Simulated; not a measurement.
# Geometry relaxation, with input and output: PtS2 (part 1 of 3)

The run: geometry relaxation of PtS2 (slab, 6 atoms in the cell). Method and program: DFT PBE+D3(BJ), scalar-relativistic, plane waves, PAW, PAW set soft_1, no spin polarisation.

The structure derives from an entry of the Crystallography Open Database. The input holds or restrains some coordinates. Forces given for the steps count only the free coordinates.

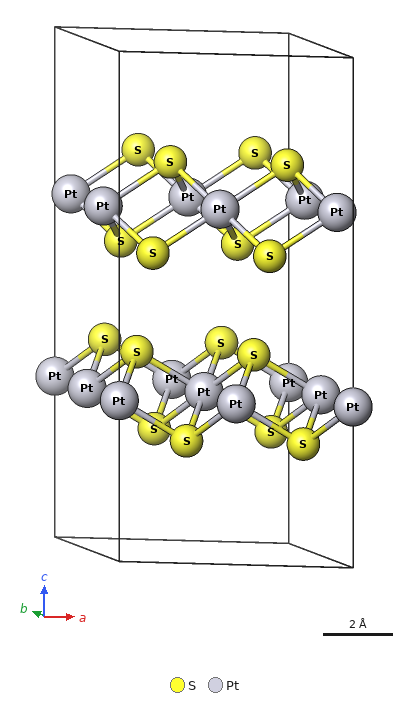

Figure 1. The structure as given in the input (ball-and-stick view of the 2 × 2 repeat of the cell, with the vacuum cut short, seen slightly off an axis). An atom can appear more than once, as a periodic image. Near neighbours in the periodic cell (some may lie outside the picture): S has 3 Pt at 2.39 Å; Pt has 6 S at 2.39 Å.

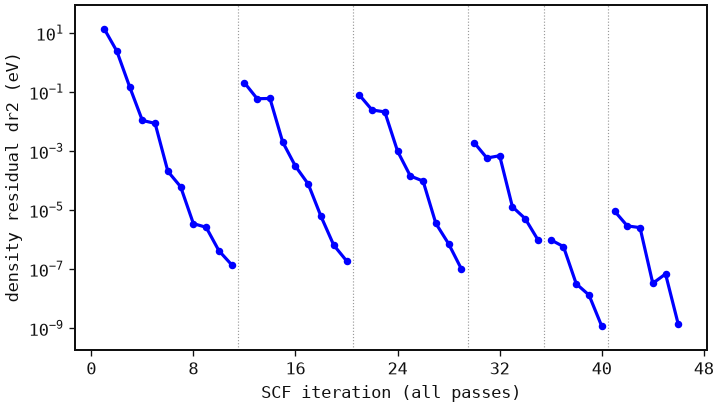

Figure 2. Convergence of the self-consistent field: density residual dr2 against the SCF iteration. The dotted lines part the SCF passes of the relaxation: geometry steps, rejected trials and re-solves on a re-selected basis. The 6 passes take 5 to 11 iterations each, 46 in all.

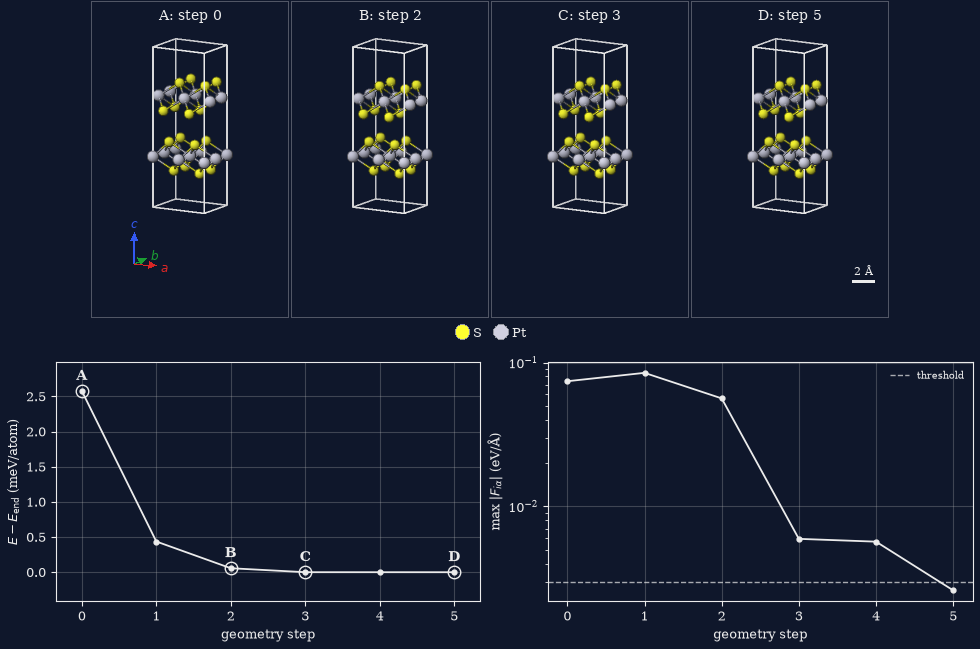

Figure 3. Frames of the restrained relaxation (ball-and-stick view of the 2 × 2 repeat of the cell, with the vacuum cut short, seen slightly off an axis) above the curves, on which the letters mark them (the first geometry is step 0 here and step 1 in the log).

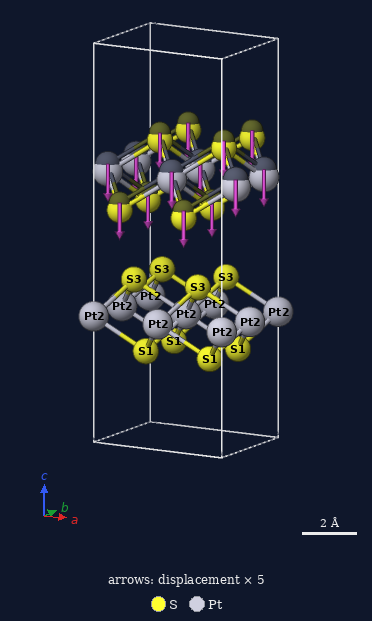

Figure 4. Start (faint) and end (solid) with the displacements as pink arrows, magnified 5 times (ball-and-stick view of the 2 × 2 repeat of the cell, with the vacuum cut short, seen slightly off an axis). The largest moves, 0.29 Å, are those of S4, Pt5 and S6. By element the largest moves are Pt 0.29 Å, S 0.29 Å. The lattice vectors keep their values. Over 5 geometry steps the energy falls by 2.6 meV per atom. The largest force component goes from 0.074 to 0.0026 eV/Å. (Atoms are counted from 1 in the order of the input.)

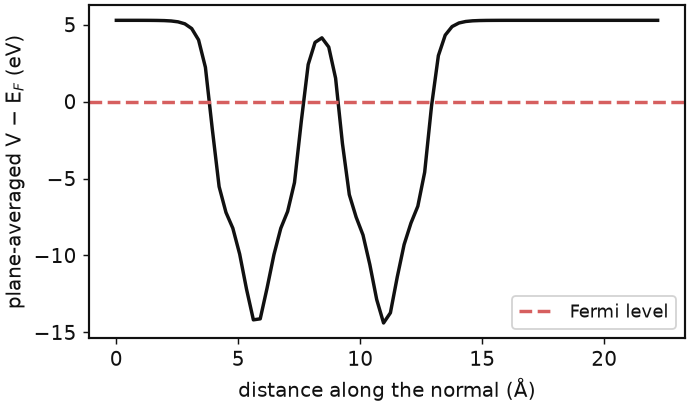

Figure 5. Plane average of the electrostatic potential energy of an electron across the cell, from the Fermi level. The vacuum level lies 5.28 eV above the Fermi level.

The input and output of the run follow.

## The input
```yaml
crystal:
  lattice:
    - [3.5415278079, 0.0, 0.0]
    - [-1.7707639039, 3.0670530498, 0.0]
    - [0.0, 0.0, 22.4670615492]
  atoms:
    - { symbol: S, position: [0.6666666667, 0.3333333333, 0.2002932155] }
    - { symbol: Pt, position: [0.0, 0.0, 0.2556499559] }
    - { symbol: S, position: [0.3333333333, 0.6666666667, 0.3106183891] }
    - { symbol: S, position: [0.3333333333, 1.1666666667, 0.4480957725] }
    - { symbol: Pt, position: [1.0, 1.5, 0.5030649575] }
    - { symbol: S, position: [0.6666666667, 0.8333333333, 0.5584226664] }
basis:
  ecutwfc: 420
kpoints:
  mp_grid: { grid: [9, 9, 1] }
hamiltonian:
  xc: pbe
  pseudopotentials: { kind: paw, paw: { folder: soft_1 } }
  dispersion: d3bj
scf:
  occupations: { method: gaussian, width: 0.05 }
output:
  forces: true
  eigenvalues: true
relax:
  adjacent_minimum: "off"
  f_tol: 0.003
  max_steps: 20
  constraints: [{ site: 0 }, { sites: [1, 2, 3, 4, 5], fix: xy }]
efield:
  axis: 3
  dipole_correction: true
  ramp_width: 0.04
```

Launch command:
```bash
dft run input.yaml --threads 1 --pin off --max-ram 3072MiB --backend cpu --events-out ev --progress --plain --runs-dir out
```

## The program's output
```
Engine: dft, aarch64-unknown-linux-gnu
Pseudopotentials: kind: paw
Pseudopotential: S, paw, valence charge 6, recommended cutoff 420 eV (normal), [file]
Pseudopotential: Pt, paw, valence charge 18, recommended cutoff 420 eV (normal), [file]
Functional definition: PBE
  parameter kappa = 0.804
  parameter beta = 0.06672455060314922
  exchange = pbe_x(kappa = kappa, mu = beta*pi^2/3)
  correlation = pbe_c(beta = beta)
Crystal: 6 atoms, lattice volume = 244.038 Å³
Basis set: ecut = 420 eV, 4713 PW (Γ), exchange–correlation on 48×48×320 points (8 copies of the dense FFT grid, shifted against one another)
Bands: 36, of which v1, the nominal top of the filled ones, is band 30 counted from 1 (29 counted from 0)
Symmetry: 2 space group operations
k-points: 25 of 81 (time reversal used)
Non-local potential: S, projectors of the file, l = 0: 2, l = 1: 2, l = 2: 1
Non-local potential: Pt, projectors of the file, l = 0: 3, l = 1: 2, l = 2: 2, l = 3: 1
PAW form: soft (Blöchl's): semilocal exchange-correlation on the pseudo side does not see the compensation charge
PAW one-centre angular grid: S, 110 points (default); XC on 64 Gauss nodes
PAW one-centre angular grid: Pt, 590 points (default); XC on 64 Gauss nodes
Initial density: superposition of atomic densities (neutral atoms: chi_scale 0, normalization atom)
Initial wavefunctions: pseudopotential atomic-orbital guess
Functional: x = pbe(κ = 0.804, μ = 0.2195149727645171), c = pbe(β = 0.06672455060314922)
SCF iter   1: F=—  HF=-28664.463063 eV  |F-HF|=—  |Δ(HF+E_count)|=         —  Δρ=6.92e-2  dr2=1.43e1  ethr=3.10e-3  p=-0.000 e·Å  D=-3.52e-6 V/Å  ΔV_dip=0.00 eV  dr2_dipole=2.03e-11  V_vac-E_F(+/−)=4.78/4.78 eV  ⟨swp⟩=11.4  Hψ=5079  notcnv=0
efield: sawtooth ramp at fractional position 0.8594 (placed from the atoms, in the widest stretch of the axis that holds none; the zero of the levels goes with the place), width 0.0400; the density the first Hamiltonian is built on has a dipole p = -0.000 e·Å; the dipole correction subtracts the counter field D = -3.52e-6 V/Å, which shifts the + side's vacuum level by +0.00 eV against the − side's; the planar-averaged density in the ramp window peaks in size at 5.3e-6 e/Å³
preconditioner: auto → Resta (q_TF=auto, 2.159 Å⁻¹)  ε∞=4.4  [insulator: Δε(μ)=1.448 eV  Ē_g=8.509 eV  σ=0.050 eV  W_gap=1.00  n_scr=44 (ndim 8)  ℏωp=15.8 eV  f_vac=0.500  D(μ)=0.00/eV (n_scr^D=0)  ε∞_Penn≈4.4  vacuum switching on, ρ_ref=5.3e-3 e/Å³]
SCF iter   2: F=—  HF=-28662.255638 eV  |F-HF|=—  |Δ(HF+E_count)|=    2.21e0  Δρ=2.71e-2  dr2=2.46e0  ethr=3.10e-3  p=-0.000 e·Å  D=-8.28e-6 V/Å  ΔV_dip=0.00 eV  dr2_dipole=4.77e-8  V_vac-E_F(+/−)=5.75/5.75 eV  ⟨swp⟩=3.4  Hψ=2445  notcnv=0  defer=50
SCF iter   3: F=—  HF=-28661.812815 eV  |F-HF|=—  |Δ(HF+E_count)|=   4.43e-1  Δρ=1.30e-2  dr2=1.54e-1  ethr=3.10e-3  p=-0.000 e·Å  D=-2.84e-5 V/Å  ΔV_dip=0.00 eV  dr2_dipole=2.17e-8  V_vac-E_F(+/−)=5.50/5.50 eV  ⟨swp⟩=2.9  Hψ=1552  notcnv=0  defer=50
SCF iter   4: F=—  HF=-28661.804235 eV  |F-HF|=—  |Δ(HF+E_count)|=   8.58e-3  Δρ=1.26e-3  dr2=1.10e-2  ethr=2.56e-4  p=0.000 e·Å  D=6.65e-5 V/Å  ΔV_dip=-0.00 eV  dr2_dipole=6.03e-7  V_vac-E_F(+/−)=5.37/5.37 eV  ⟨swp⟩=2.5  Hψ=1451  notcnv=0  defer=50
SCF iter   5: F=—  HF=-28661.804577 eV  |F-HF|=—  |Δ(HF+E_count)|=   3.42e-4  Δρ=8.36e-4  dr2=8.74e-3  ethr=1.83e-5  p=-0.000 e·Å  D=-6.54e-5 V/Å  ΔV_dip=0.00 eV  dr2_dipole=7.79e-7  V_vac-E_F(+/−)=5.33/5.32 eV  ⟨swp⟩=2.2  Hψ=1287  notcnv=0  defer=50
SCF iter   6: F=—  HF=-28661.804090 eV  |F-HF|=—  |Δ(HF+E_count)|=   4.87e-4  Δρ=2.82e-4  dr2=2.07e-4  ethr=1.46e-5  p=0.000 e·Å  D=4.03e-6 V/Å  ΔV_dip=-0.00 eV  dr2_dipole=1.66e-9  V_vac-E_F(+/−)=5.34/5.34 eV  ⟨swp⟩=1.4  Hψ=909  notcnv=0  defer=50
SCF iter   7: F=—  HF=-28661.804375 eV  |F-HF|=—  |Δ(HF+E_count)|=   2.84e-4  Δρ=9.74e-5  dr2=6.23e-5  ethr=3.45e-7  p=-0.000 e·Å  D=-1.21e-5 V/Å  ΔV_dip=0.00 eV  dr2_dipole=1.99e-8  V_vac-E_F(+/−)=5.34/5.34 eV  ⟨swp⟩=2.2  Hψ=1455  notcnv=0  defer=50
SCF iter   8: F=—  HF=-28661.804390 eV  |F-HF|=—  |Δ(HF+E_count)|=   1.47e-5  Δρ=2.57e-5  dr2=3.50e-6  ethr=1.04e-7  p=0.000 e·Å  D=3.87e-5 V/Å  ΔV_dip=-0.00 eV  dr2_dipole=3.27e-7  V_vac-E_F(+/−)=5.33/5.33 eV  ⟨swp⟩=2.0  Hψ=1302  notcnv=0  defer=50
SCF iter   9: F=—  HF=-28661.804390 eV  |F-HF|=—  |Δ(HF+E_count)|=   7.94e-7  Δρ=1.54e-5  dr2=2.63e-6  ethr=5.84e-9  p=-0.000 e·Å  D=-6.82e-5 V/Å  ΔV_dip=0.00 eV  dr2_dipole=7.79e-7  V_vac-E_F(+/−)=5.33/5.33 eV  ⟨swp⟩=2.0  Hψ=1380  notcnv=0  defer=50
SCF iter  10: F=—  HF=-28661.804390 eV  |F-HF|=—  |Δ(HF+E_count)|=   2.16e-7  Δρ=7.39e-6  dr2=4.22e-7  ethr=4.39e-9  p=0.000 e·Å  D=1.14e-5 V/Å  ΔV_dip=-0.00 eV  dr2_dipole=2.54e-8  V_vac-E_F(+/−)=5.33/5.33 eV  ⟨swp⟩=2.0  Hψ=962  notcnv=0  defer=50
SCF iter  11: F=-28661.804390 eV  HF=-28661.804390 eV  |F-HF|=1.12e-7  |Δ(HF+E_count)|=   7.89e-8  Δρ=5.41e-6  dr2=1.41e-7  ethr=3.75e-10  p=-0.000 e·Å  D=-4.58e-6 V/Å  ΔV_dip=0.00 eV  dr2_dipole=5.22e-10  V_vac-E_F(+/−)=5.33/5.33 eV  ⟨swp⟩=15.4  Hψ=4437  notcnv=0
SCF 1 converged in 11 iterations: F = -28661.804390 eV  dr2 = 1.41e-7
  greatest PAW one-centre occupation: 1.000 electrons in one spin orbital (limit 2), on the Pt atom at site 1 (counted from 0), in its partial waves of l = 0
relax step   1: F+E_penalty+E_count = -28661.80439005 eV  Δ(F+E_penalty+E_count) = +0.000e0 eV  max|allowed force component| = 7.411e-2 eV/Å  Δτ_max = 0.0000 Å  (11 SCF iters, dr2 threshold 2.25e-7 eV, accepted)
Initial density: handed on by an earlier stage of this run
Initial wavefunctions: those handed on with the density
iter 1 solved again at ethr=3.58e-4 eV; its pass at ethr=3.10e-3 eV (dr2=2.15e-1 eV) is discarded
SCF iter   1: F=—  HF=-28661.817482 eV  |F-HF|=—  |Δ(HF+E_count)|=         —  Δρ=1.74e-2  dr2=2.08e-1  ethr=3.58e-4  p=-0.000 e·Å  D=-5.11e-6 V/Å  ΔV_dip=0.00 eV  dr2_dipole=5.92e-4  V_vac-E_F(+/−)=5.29/5.29 eV  ⟨swp⟩=2.0  Hψ=4274  notcnv=0  defer=50
efield: sawtooth ramp at fractional position 0.8594 (handed on by an earlier solve), width 0.0400; the density the first Hamiltonian is built on has a dipole p = -0.000 e·Å; the dipole correction subtracts the counter field D = -5.11e-6 V/Å, which shifts the + side's vacuum level by +0.00 eV against the − side's; the planar-averaged density in the ramp window peaks in size at 8.2e-6 e/Å³
preconditioner: auto → Resta (q_TF=auto, 2.159 Å⁻¹)  ε∞=4.5  [insulator: Δε(μ)=1.113 eV  Ē_g=8.454 eV  σ=0.050 eV  W_gap=1.00  n_scr=44 (ndim 8)  ℏωp=15.8 eV  f_vac=0.516  D(μ)=0.00/eV (n_scr^D=0)  ε∞_Penn≈4.5  vacuum switching on, ρ_ref=5.2e-3 e/Å³]
SCF iter   2: F=—  HF=-28661.813254 eV  |F-HF|=—  |Δ(HF+E_count)|=   4.23e-3  Δρ=9.31e-3  dr2=5.98e-2  ethr=3.46e-4  p=-0.005 e·Å  D=-3.42e-3 V/Å  ΔV_dip=0.08 eV  dr2_dipole=1.12e-3  V_vac-E_F(+/−)=5.38/5.30 eV  ⟨swp⟩=2.3  Hψ=1283  notcnv=0  defer=50
SCF iter   3: F=—  HF=-28661.822549 eV  |F-HF|=—  |Δ(HF+E_count)|=   9.30e-3  Δρ=2.90e-3  dr2=6.11e-2  ethr=9.96e-5  p=0.008 e·Å  D=5.98e-3 V/Å  ΔV_dip=-0.13 eV  dr2_dipole=5.86e-3  V_vac-E_F(+/−)=5.18/5.31 eV  ⟨swp⟩=2.4  Hψ=1396  notcnv=0  defer=50
SCF iter   4: F=—  HF=-28661.817299 eV  |F-HF|=—  |Δ(HF+E_count)|=   5.25e-3  Δρ=6.93e-4  dr2=2.03e-3  ethr=9.96e-5  p=-0.001 e·Å  D=-6.33e-4 V/Å  ΔV_dip=0.01 eV  dr2_dipole=2.30e-4  V_vac-E_F(+/−)=5.31/5.30 eV  ⟨swp⟩=2.1  Hψ=1003  notcnv=0  defer=50
SCF iter   5: F=—  HF=-28661.817198 eV  |F-HF|=—  |Δ(HF+E_count)|=   1.01e-4  Δρ=2.88e-4  dr2=3.08e-4  ethr=3.38e-6  p=0.001 e·Å  D=7.50e-4 V/Å  ΔV_dip=-0.02 eV  dr2_dipole=2.99e-5  V_vac-E_F(+/−)=5.29/5.31 eV  ⟨swp⟩=2.0  Hψ=1357  notcnv=0  defer=50
SCF iter   6: F=—  HF=-28661.817234 eV  |F-HF|=—  |Δ(HF+E_count)|=   3.67e-5  Δρ=9.89e-5  dr2=7.65e-5  ethr=5.13e-7  p=0.000 e·Å  D=2.80e-5 V/Å  ΔV_dip=-0.00 eV  dr2_dipole=9.29e-6  V_vac-E_F(+/−)=5.30/5.30 eV  ⟨swp⟩=2.2  Hψ=1305  notcnv=0  defer=50
SCF iter   7: F=—  HF=-28661.817232 eV  |F-HF|=—  |Δ(HF+E_count)|=   2.61e-6  Δρ=4.68e-5  dr2=6.17e-6  ethr=1.27e-7  p=0.000 e·Å  D=2.96e-4 V/Å  ΔV_dip=-0.01 eV  dr2_dipole=1.31e-6  V_vac-E_F(+/−)=5.30/5.30 eV  ⟨swp⟩=2.4  Hψ=1182  notcnv=0  defer=50
SCF iter   8: F=—  HF=-28661.817235 eV  |F-HF|=—  |Δ(HF+E_count)|=   3.48e-6  Δρ=1.37e-5  dr2=6.52e-7  ethr=1.03e-8  p=0.000 e·Å  D=1.66e-4 V/Å  ΔV_dip=-0.00 eV  dr2_dipole=3.22e-8  V_vac-E_F(+/−)=5.30/5.30 eV  ⟨swp⟩=2.0  Hψ=1325  notcnv=0  defer=50
SCF iter   9: F=-28661.817236 eV  HF=-28661.817236 eV  |F-HF|=1.04e-7  |Δ(HF+E_count)|=   5.73e-7  Δρ=6.61e-6  dr2=1.92e-7  ethr=5.72e-10  p=0.000 e·Å  D=1.27e-4 V/Å  ΔV_dip=-0.00 eV  dr2_dipole=1.33e-9  V_vac-E_F(+/−)=5.30/5.30 eV  ⟨swp⟩=13.6  Hψ=4519  notcnv=0
SCF 2 converged in 9 iterations: F = -28661.817236 eV  dr2 = 1.92e-7
  greatest PAW one-centre occupation: 1.000 electrons in one spin orbital (limit 2), on the Pt atom at site 4 (counted from 0), in its partial waves of l = 0
relax step   2: F+E_penalty+E_count = -28661.81723563 eV  Δ(F+E_penalty+E_count) = -1.285e-2 eV  max|allowed force component| = 8.475e-2 eV/Å  Δτ_max = 0.1915 Å  (9 SCF iters, dr2 threshold 3.43e-7 eV, accepted)
```

Time and hardware: a run of the PBE+D3(BJ) relaxation behind this (6 atoms in its input) took 1.8 min on one thread of Arm Neoverse V2, with a peak memory of 0.48 GiB. The host was shared, and the program was a development build.
